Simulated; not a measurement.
## TiPd$_{2}$: 7 runs along one coordinate

System: TiPd$_{2}$ (3 atoms in the cell).
Method: Kohn-Sham DFT of a periodic cell, PBEsol, all-electron LAPW, scalar-relativistic, no spin polarisation.

The 7 runs differ only in the geometry, by an even scaling of the cell at fixed fractional positions. The structure derives from a Materials Project entry.

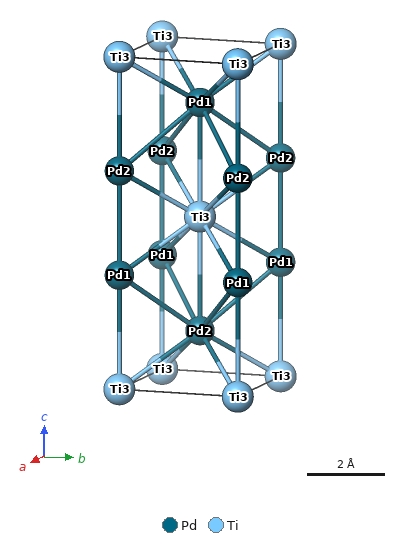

Figure 1. The structure of run 4 (ball-and-stick view of the cell 2 times as large as that of the calculation, set on its symmetry axes, seen slightly off an axis; atoms are numbered from 1 in the order of the input). An atom can appear more than once, as a periodic image.

### Input of run 4
```yaml
crystal:
  lattice:
    - [-1.637398, 1.637398, 4.388233]
    - [1.637398, -1.637398, 4.388233]
    - [1.637398, 1.637398, -4.388233]
  atoms:
    - { symbol: Pd, position: [0.343135, 0.343135, 0.0] }
    - { symbol: Pd, position: [0.656865, 0.656865, 0.0] }
    - { symbol: Ti, position: [0.0, 0.0, 0.0] }
kpoints:
  mp_grid: { grid: [11, 11, 11] }
scf:
  occupations: { method: fermi_dirac, width: 0.05 }
hamiltonian:
  xc: pbesol
  pseudopotentials: { kind: all_electron, lapw: { basis_error: 0.001 } }
output:
  forces: true
  stress: true
  eigenvalues: true
```

Command:
```bash
dft run input.yaml --threads 2 --pin off --max-ram 8192MiB --backend cpu --events-out ev --progress --plain --runs-dir out
```

Run 2 differs from it as follows:
```diff
-    - [-1.637398, 1.637398, 4.388233]
-    - [1.637398, -1.637398, 4.388233]
-    - [1.637398, 1.637398, -4.388233]
+    - [-1.6152682872, 1.6152682872, 4.3289252838]
+    - [1.6152682872, -1.6152682872, 4.3289252838]
+    - [1.6152682872, 1.6152682872, -4.3289252838]
```

### Results, with one run withheld

| run | volume per atom (Å³) | free energy per atom, from the lowest run given (meV) | pressure (GPa) |
| --- | --- | --- | --- |
| 1 | 14.746 | 0.00 | 2.20 |
| 2 | 15.059 | ? | ? |
| 3 | 15.373 | 6.57 | −5.25 |
| 4 | 15.687 | 19.94 | −8.34 |
| 5 | 16.001 | 39.02 | −11.08 |
| 6 | 16.314 | 63.13 | −13.49 |
| 7 | 16.628 | 91.67 | −15.62 |

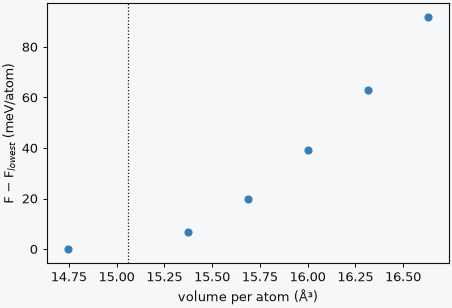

Figure 2. Free energy per atom of the runs given; the dotted line marks run 2.

Fit the runs given and predict run 2.

A cubic polynomial in V^(−2/3) (the Birch–Murnaghan form), fitted to the 6 runs given, misses them by at most 0.03 meV per atom. With x = V^(−2/3) − 0.15901 Å⁻², it reads F = 24.533 − 8463.7 x + 6.8573e+05 x² + 1.8901e+06 x³ (meV per atom). At run 2 it gives −0.37 meV per atom, and the run itself gives −0.36. The slope of the fit gives a pressure −dF/dV of −1.75 GPa there, and the run prints −1.75 GPa. The fit has its minimum at 14.916 Å³ per atom, where V d²F/dV² gives 187 GPa. Cell shape and fractional positions are held, so this is the stiffness under even scaling; the relaxed bulk modulus wasn't computed.

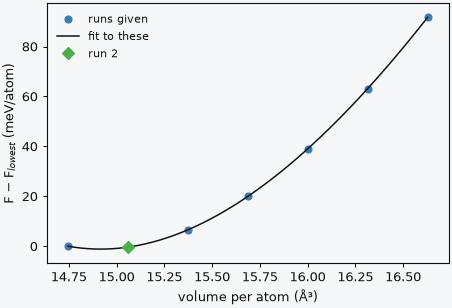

Figure 3. The fit and the withheld run.

### Output, shortened to warnings, some set-up lines, iterations and results (run 2)
```
Basis set: ecut = 274.47115010423187 eV, 479 PW (Γ), FFT grids on a1+a3, a2+a3, a3, exchange–correlation at level 2
Symmetry: 16 space group operations
k-points: 126 of 1331
Initial density: superposition of atomic densities (chi_scale 0.1, normalization cell, long waves kept (reshape's long-wave potential 0.00 eV rms))
[...]
SCF iter   1: F=—  HF=-297698.147677 eV  |F-HF|=—  |Δ(HF+E_count)|=         —  Δρ=1.89e-1  dr2=3.80e1  ethr=5.58e-2  ⟨swp⟩=2.0  Hψ=32537  notcnv=0
SCF iter   2: F=—  HF=-297716.194040 eV  |F-HF|=—  |Δ(HF+E_count)|=    1.80e1  Δρ=1.41e-1  dr2=1.85e1  ethr=5.58e-2  ⟨swp⟩=3.0  Hψ=15170  notcnv=0
SCF iter   3: F=—  HF=-297695.012651 eV  |F-HF|=—  |Δ(HF+E_count)|=    2.12e1  Δρ=8.20e-2  dr2=5.93e0  ethr=2.72e-2  ⟨swp⟩=2.1  Hψ=14886  notcnv=0
SCF iter   4: F=—  HF=-297690.778561 eV  |F-HF|=—  |Δ(HF+E_count)|=    4.23e0  Δρ=2.04e-2  dr2=5.86e-1  ethr=8.62e-4  ⟨swp⟩=2.0  Hψ=26294  notcnv=0
SCF iter   5: F=—  HF=-297690.762410 eV  |F-HF|=—  |Δ(HF+E_count)|=         —  Δρ=3.42e-2  dr2=1.40e0  ethr=8.62e-4  ⟨swp⟩=2.0  Hψ=14802  notcnv=0
SCF iter   6: F=—  HF=-297690.509275 eV  |F-HF|=—  |Δ(HF+E_count)|=   2.53e-1  Δρ=9.52e-3  dr2=1.14e-1  ethr=8.62e-4  ⟨swp⟩=2.0  Hψ=14868  notcnv=0
SCF iter   7: F=—  HF=-297690.508097 eV  |F-HF|=—  |Δ(HF+E_count)|=   1.18e-3  Δρ=8.79e-3  dr2=8.76e-2  ethr=1.67e-4  ⟨swp⟩=2.0  Hψ=15291  notcnv=0
SCF iter   8: F=—  HF=-297690.489228 eV  |F-HF|=—  |Δ(HF+E_count)|=   1.89e-2  Δρ=1.92e-3  dr2=4.01e-3  ethr=1.29e-4  ⟨swp⟩=2.0  Hψ=14323  notcnv=0
SCF iter   9: F=—  HF=-297690.488941 eV  |F-HF|=—  |Δ(HF+E_count)|=   2.87e-4  Δρ=1.43e-3  dr2=2.13e-3  ethr=5.89e-6  ⟨swp⟩=2.0  Hψ=15287  notcnv=0
SCF iter  10: F=—  HF=-297690.488475 eV  |F-HF|=—  |Δ(HF+E_count)|=   4.65e-4  Δρ=3.53e-4  dr2=1.32e-4  ethr=3.13e-6  ⟨swp⟩=2.0  Hψ=15287  notcnv=0
SCF iter  11: F=—  HF=-297690.488461 eV  |F-HF|=—  |Δ(HF+E_count)|=   1.40e-5  Δρ=2.15e-4  dr2=4.81e-5  ethr=1.94e-7  ⟨swp⟩=2.0  Hψ=15287  notcnv=0
SCF iter  12: F=—  HF=-297690.488449 eV  |F-HF|=—  |Δ(HF+E_count)|=   1.17e-5  Δρ=2.23e-5  dr2=1.96e-7  ethr=7.07e-8  ⟨swp⟩=2.0  Hψ=15287  notcnv=0
SCF iter  13: F=-297690.488449 eV  HF=-297690.488450 eV  |F-HF|=1.79e-8  |Δ(HF+E_count)|=   1.86e-8  Δρ=6.31e-6  dr2=1.41e-8  ethr=2.89e-10  ⟨swp⟩=2.0  Hψ=15289  notcnv=0
SCF 1 converged in 13 iterations: F = -297690.488449 eV  dr2 = 1.41e-8
SCF converged after 13 iterations
Free energy (F): -297690.488449 eV
Harris-Foulkes:  -297690.488450 eV  (|F-HF|=1.79e-8)
Internal energy: -297690.469479 eV  (E = F + TS)
E sigma→0 (E₀):  -297690.478964 eV
Entropy (-TS):   -0.018970 eV (-6.323 meV/atom)
Fermi energy:    19.605406 eV
--- Per-component energies (eV) ---
  E_band       = -6490.939016
  E_kinetic    = 309861.356737
  E_xc         = -8833.130527
  E_electrostatic = -598718.695689  (all electrons and nuclei)
  E_smearing   = -0.018970  (= −TS)
  E_closure    = 0.000000  (closes the sum)
  E_atoms      = -297672.450639  (free atoms, spherical and without spin; not in F)
  Σ components = -297690.488449   (vs F -297690.488449, Δ=0.00e0)
  Basis errors (estimates in eV, not in F): energy 2.2e-4 per atom: plane waves 1.9e-4 (9.9e-5 summed), levels above the bands 4.5e-68, relativity 1.9e-8, radial functions 3.4e-5, core shells 5.6e-7; eigenvalues (radial functions only) 7.8e-7; not estimated: angular momenta, meshes, grids; target …
--- Forces (eV/Å), atoms counted from 1 ---
  atom   1  Pd     0.00000000     0.00000000    -0.03655898
  atom   2  Pd     0.00000000     0.00000000     0.03655898
  atom   3  Ti    -0.00000000     0.00000000     0.00000000
  max |Σ_I F_I| component: 4.16e-17 eV/Å
--- Stress (GPa, compression-positive) ---
       -1.543314       0.000000       0.000000
        0.000000      -1.543314       0.000000
        0.000000       0.000000      -2.164032
  P = ⅓ Tr σ = -1.7502 GPa (-17.502 kbar)
```

Run times: 7 timed runs behind this (PBEsol single point; inputs of 3 atoms) needed 39 to 41 s of wall time each (median 40 s), on 2 threads of Arm Neoverse V2. The hosts were shared, and the program was a development build.
